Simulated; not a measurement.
# The cluster C₃+ (doublet): a spread of methods and bases

How do the results and run time of the cluster C₃+ (doublet) respond when the settings are drawn wide?

Method: the settings change from run to run; program: unnamed code, Gaussian basis.

## Step 1: The relaxed structure

An earlier r2SCAN-D4 in a triple-zeta def2 set relaxation fixed the geometry.

3 atoms, charge 1, spin multiplicity 2.

Atoms are counted from 1 here; the program's logs count them from 0.

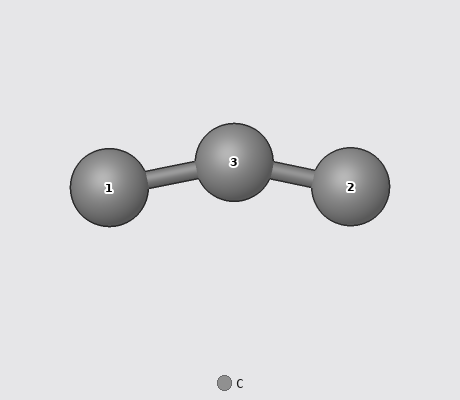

The geometry (carbon grey); atoms are numbered from 1 in the order of the file.

## Step 2: SVWN5/cc-pVDZ

Options: coordinates scaled by 1.05, high accuracy.

in.yaml

```yaml
crystal:
  periodic: [false, false, false]
  atoms:
    - {symbol: C, position_ang: [-0.643607, -0.462083, -1.096357]}
    - {symbol: C, position_ang: [0.740035, 0.533783, 0.955367]}
    - {symbol: C, position_ang: [-0.096417, -0.071700, 0.140990]}
basis:
  gaussian: {orbitals: cc-pVDZ}
total_charge: 1
magnetization: {spin_polarized: true, initial_magnetization: 1}
hamiltonian: {xc: {name: SVWN5}}
accuracy: high
output: {forces: true}
```

Launch:

```console
dft run in.yaml --threads 4 --pin off --events-out ev --progress --plain --max-ram 3916MiB
```

The program printed:

```text
Functional definition: SVWN5
  name "SVWN5"
  cite "Dirac, Proc. Camb. Phil. Soc. 26, 376 (1930) doi:10.1017/S0305004100016108"
  cite "Slater, Phys. Rev. 81, 385 (1951) doi:10.1103/PhysRev.81.385"
  cite "Vosko, Wilk & Nusair, Can. J. Phys. 58, 1200 (1980) doi:10.1139/p80-159"
  exchange = slater_x
  correlation = vwn5_c
855 factors; integrals over basis functions are off by at most 2.4e-9 eV
mean field evaluation 1: about -3052.6173 eV, gradient 4.3e1 eV
mean field evaluation 2: about -2948.9749 eV, gradient 1.2e2 eV
mean field evaluation 4: about -3058.6920 eV, gradient 2.3e1 eV
mean field evaluation 8: about -3060.8918 eV, gradient 1.5e1 eV
mean field evaluation 16: about -3062.1509 eV, gradient 3.7e-8 eV
mean field evaluation 32: about -3059.4729 eV, gradient 1.3e1 eV
mean field evaluation 64: about -3061.0112 eV, gradient 6.9e0 eV
mean field -3062.15089331 eV, -112.5319697287 hartree, gradient 1.5e-8 eV, S^2 0.768991; 9 other end points of the search recorded, 0 dependent functions left out
the calculation of the forces begins
reference -3062.15089502 eV, -112.5319697916 hartree; 9, 8 occupied and 33, 34 virtual orbitals, 855 factors
Total energy: -3062.15089502 eV, -112.5319697916 hartree
Atom 0 at    -0.643607    -0.462083    -1.096357 Å, force     1.496379     1.066941     3.460650 eV/Å
Atom 1 at     0.740035     0.533783     0.955367 Å, force    -1.117654    -0.809445    -1.037834 eV/Å
Atom 2 at    -0.096417    -0.071700     0.140990 Å, force    -0.378725    -0.257497    -2.422816 eV/Å
Dipole moment:     0.059363     0.043148     0.035978 e Å
```

Run time: 0.85 s. Hardware: 4 threads of Arm Neoverse V2, shared host.

Largest force 3.918 eV/Å, ⟨S²⟩ 0.769.

## Step 3: wB97M-V/def2-TZVP

This run has atoms shaken by 0.03 Å, density fitting with def2-universal-jkfit, relativity set to none.

in.yaml

```yaml
crystal:
  periodic: [false, false, false]
  atoms:
    - {symbol: C, position_ang: [-0.640285, -0.412603, -1.003204]}
    - {symbol: C, position_ang: [0.739855, 0.476205, 0.891316]}
    - {symbol: C, position_ang: [-0.123417, -0.016099, 0.090320]}
basis:
  gaussian: {orbitals: def2-TZVP, fitting: {mean_field: def2-universal-jkfit}}
total_charge: 1
magnetization: {spin_polarized: true, initial_magnetization: 1}
hamiltonian: {xc: {name: wB97M-V}, pseudopotentials: {relativity: none}}
scf: {omitted_lower_state_checks: [starts]}
output: {forces: true}
```

Same command.

The program printed:

```text
Functional definition: wB97M-V
  name "wB97M-V"
  cite "Mardirossian & Head-Gordon, J. Chem. Phys. 144, 214110 (2016) doi:10.1063/1.4952647"
  cite "Becke, J. Chem. Phys. 107, 8554 (1997) doi:10.1063/1.475007"
  cite "Vydrov & Van Voorhis, J. Chem. Phys. 133, 244103 (2010) doi:10.1063/1.3521275"
  # Of w^i u^j: cxij and so on, Table III.
  parameter omega = 0.3/bohr
  parameter cx = 0.15
  parameter cx01 = 1.007
  parameter cx10 = 0.259
  parameter css00 = 0.443
  parameter css04 = -1.437
  parameter css10 = -4.535
  parameter css20 = -3.390
  parameter css43 = 4.278
  parameter cos00 = 1.000
  parameter cos10 = 1.358
  parameter cos20 = 2.924
  parameter cos21 = -8.812
  parameter cos60 = -1.390
  parameter cos61 = 9.142
  parameter b = 6.0
  parameter c = 0.01
  gx(w, u) = 1 - cx + cx01*u + cx10*w
  gss(w, u) = css00 + css04*u^4 + css10*w + css20*w^2 + css43*w^4*u^3
  gos(w, u) = cos00 + cos10*w + (cos20 + cos21*u)*w^2 + (cos60 + cos61*u)*w^6
  exchange = spin_sum(e_x_unif_sr(omega)*gx(b97_w, b97_u_x)) + cx*exact_x_sr(omega) + exact_x_lr(omega)
  correlation = spin_sum(e_c_pw_mod_same_spin*gss(b97_w, b97_u_same))
      + integral(e_c_pw_mod_opposite_spin*gos(b97_w_opposite, b97_u_opposite)) + vv10(b, c)
these checks for a lower state are left out or cut short: starts
225 factors; integrals over basis functions are off by at most 3.0e-1 eV
225 factors; integrals over basis functions are off by at most 2.0e-5 eV
mean field evaluation 1: about -3086.2556 eV, gradient 3.4e1 eV
mean field evaluation 2: about -3087.0990 eV, gradient 2.9e1 eV
mean field evaluation 4: about -3090.7274 eV, gradient 4.0e0 eV
mean field evaluation 8: about -3090.8128 eV, gradient 8.3e-2 eV
mean field evaluation 16: about -3091.1645 eV, gradient 6.2e-2 eV
mean field -3091.16455945 eV, -113.5982022933 hartree, gradient 1.5e-5 eV, S^2 0.917202; 0 other end points of the search recorded, 0 dependent functions left out
the calculation of the forces begins
reference -3091.16459438 eV, -113.5982035768 hartree; 9, 8 occupied and 84, 85 virtual orbitals, 225 factors
Total energy: -3091.16459438 eV, -113.5982035768 hartree
Atom 0 at    -0.640285    -0.412603    -1.003204 Å, force     1.098733     0.853718     2.390024 eV/Å
Atom 1 at     0.739855     0.476205     0.891316 Å, force     2.793585     1.599612     2.631251 eV/Å
Atom 2 at    -0.123417    -0.016099     0.090320 Å, force    -3.892318    -2.453330    -5.021275 eV/Å
Dipole moment:    -0.280883    -0.180683    -0.384327 e Å
Checks for a lower state left out: starts
```

It took 1.7 s on 4 threads of Arm Neoverse V2, shared host.

Largest force 6.810 eV/Å, ⟨S²⟩ 0.917. The spin excess of 0.17 shows a contaminated determinant.

## Step 4: HSE06/def2-TZVPP

This run has restricted open-shell orbitals.

in.yaml

```yaml
crystal:
  periodic: [false, false, false]
  atoms:
    - {symbol: C, position_ang: [-0.612959, -0.440079, -1.044150]}
    - {symbol: C, position_ang: [0.704795, 0.508364, 0.909873]}
    - {symbol: C, position_ang: [-0.091826, -0.068286, 0.134276]}
basis:
  gaussian: {orbitals: def2-TZVPP}
total_charge: 1
magnetization: {spin_polarized: false, initial_magnetization: 1}
hamiltonian: {xc: {name: HSE06}}
```

Launched as before.

The program printed:

```text
Functional definition: HSE06
  name "HSE06"
  cite "Heyd, Scuseria & Ernzerhof, J. Chem. Phys. 118, 8207 (2003) doi:10.1063/1.1564060"
  cite "Krukau, Vydrov, Izmaylov & Scuseria, J. Chem. Phys. 125, 224106 (2006) doi:10.1063/1.2404663"
  cite "Heyd & Scuseria, J. Chem. Phys. 120, 7274 (2004) doi:10.1063/1.1668634"
  cite "Ernzerhof & Perdew, J. Chem. Phys. 109, 3313 (1998) doi:10.1063/1.476928"
  cite "Perdew, Burke & Ernzerhof, Phys. Rev. Lett. 77, 3865 (1996) doi:10.1103/PhysRevLett.77.3865"
  parent pbe
  parameter a = 0.25
  parameter omega = 0.11/bohr
  # The whole range is PBE's own exchange, as in plane waves. The composition of these papers is wPBEh.
  exchange = pbe_x - a*pbe_x_sr(omega) + a*exact_x_sr(omega)
  correlation = pbe_c
540 factors; their error is unknown
40 factors; integrals over basis functions are off by at most 3.1e-6 eV
mean field evaluation 1: about -3078.9971 eV, gradient 6.0e1 eV
mean field evaluation 2: about -3006.9761 eV, gradient 1.6e2 eV
mean field evaluation 4: about -3084.4845 eV, gradient 3.2e1 eV
mean field evaluation 8: about -3085.0197 eV, gradient 2.9e1 eV
mean field evaluation 16: about -3087.9338 eV, gradient 1.2e0 eV
mean field evaluation 32: about -3087.5954 eV, gradient 1.9e0 eV
mean field evaluation 64: about -3080.9973 eV, gradient 1.1e0 eV
mean field -3087.95301522 eV, -113.4801802194 hartree, gradient 1.7e-5 eV, S^2 0.750000; 6 other end points of the search recorded, 0 dependent functions left out
reference -3087.95304631 eV, -113.4801813622 hartree; 9, 8 occupied and 84, 85 virtual orbitals, 540 factors
Total energy: -3087.95304631 eV, -113.4801813622 hartree
```

It took 1.5 s on 4 threads of Arm Neoverse V2, shared host.

## Step 5: wB97/def2-SVP

This run has atoms shaken by 0.03 Å.

in.yaml

```yaml
crystal:
  periodic: [false, false, false]
  atoms:
    - {symbol: C, position_ang: [-0.612360, -0.445370, -1.074193]}
    - {symbol: C, position_ang: [0.676938, 0.529043, 0.952083]}
    - {symbol: C, position_ang: [-0.104129, -0.059744, 0.136618]}
basis:
  gaussian: {orbitals: def2-SVP}
total_charge: 1
magnetization: {spin_polarized: true, initial_magnetization: 1}
hamiltonian: {xc: {name: wB97}}
scf: {omitted_lower_state_checks: [starts]}
```

Same command.

The program printed:

```text
Functional definition: wB97
  name "wB97"
  cite "Chai & Head-Gordon, J. Chem. Phys. 128, 084106 (2008) doi:10.1063/1.2834918"
  cite "Becke, J. Chem. Phys. 107, 8554 (1997) doi:10.1063/1.475007"
  parameter omega = 0.4/bohr
  parameter cx1 = 1.13116
  parameter cx2 = -2.74915
  parameter cx3 = 12.0900
  parameter cx4 = -5.71642
  parameter css1 = -2.55352
  parameter css2 = 11.8926
  parameter css3 = -26.9452
  parameter css4 = 17.0927
  parameter cos1 = 3.99051
  parameter cos2 = -17.0066
  parameter cos3 = 1.07292
  parameter cos4 = 8.88211
  # The coefficients of nought are those of the uniform gas.
  exchange = spin_sum(e_x_unif_sr(omega)*poly(b97_u_x, 1, cx1, cx2, cx3, cx4)) + exact_x_lr(omega)
  correlation = spin_sum(e_c_pw_same_spin*poly(b97_u_same, 1, css1, css2, css3, css4))
      + integral(e_c_pw_opposite_spin*poly(b97_u_opposite, 1, cos1, cos2, cos3, cos4))
these checks for a lower state are left out or cut short: starts
474 factors; their error is unknown
138 factors; integrals over basis functions are off by at most 1.0e-5 eV
mean field evaluation 1: about -3083.2752 eV, gradient 2.6e1 eV
mean field evaluation 2: about -3078.4732 eV, gradient 4.2e1 eV
mean field evaluation 4: about -3086.8061 eV, gradient 4.1e0 eV
mean field evaluation 8: about -3086.7061 eV, gradient 4.9e-1 eV
mean field evaluation 16: about -3087.6623 eV, gradient 3.9e-4 eV
mean field -3087.66225973 eV, -113.4694951524 hartree, gradient 1.5e-5 eV, S^2 1.037148; 0 other end points of the search recorded, 0 dependent functions left out
reference -3087.66225589 eV, -113.4694950114 hartree; 9, 8 occupied and 33, 34 virtual orbitals, 474 factors
Total energy: -3087.66225589 eV, -113.4694950114 hartree
Checks for a lower state left out: starts
```

Run time: 1.4 s. Hardware: 4 threads of Arm Neoverse V2, shared host.

⟨S²⟩ 1.037. The spin excess of 0.29 shows a contaminated determinant.

## Step 6: All runs side by side

```tsv
level	charge	multiplicity	geometry	functions	energy (eV)	time
SVWN5/cc-pVDZ	1	2	scaled	42	-3062.151	0.85 s
wB97M-V/def2-TZVP	1	2	shaken	93	-3091.165	1.7 s
HSE06/def2-TZVPP	1	2	relaxed	93	-3087.953	1.5 s
wB97/def2-SVP	1	2	shaken	42	-3087.662	1.4 s
```

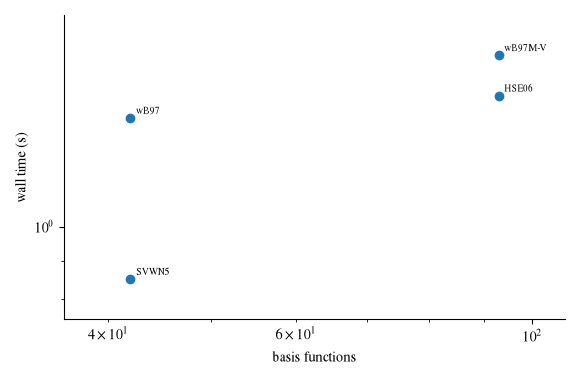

Wall time against the number of basis functions (shared host).

## Step 7: Summary of results

```
quantity                     value
    runs                         4
quickest     SVWN5/cc-pVDZ, 0.85 s
 slowest  wB97M-V/def2-TZVP, 1.7 s
```

**Reading.** The runs differ in state or geometry as well as level, so their energies can't be set against each other. Run time spans a factor of 2, from SVWN5/cc-pVDZ to wB97M-V/def2-TZVP. The jobs differ in tasks and options as well as level.
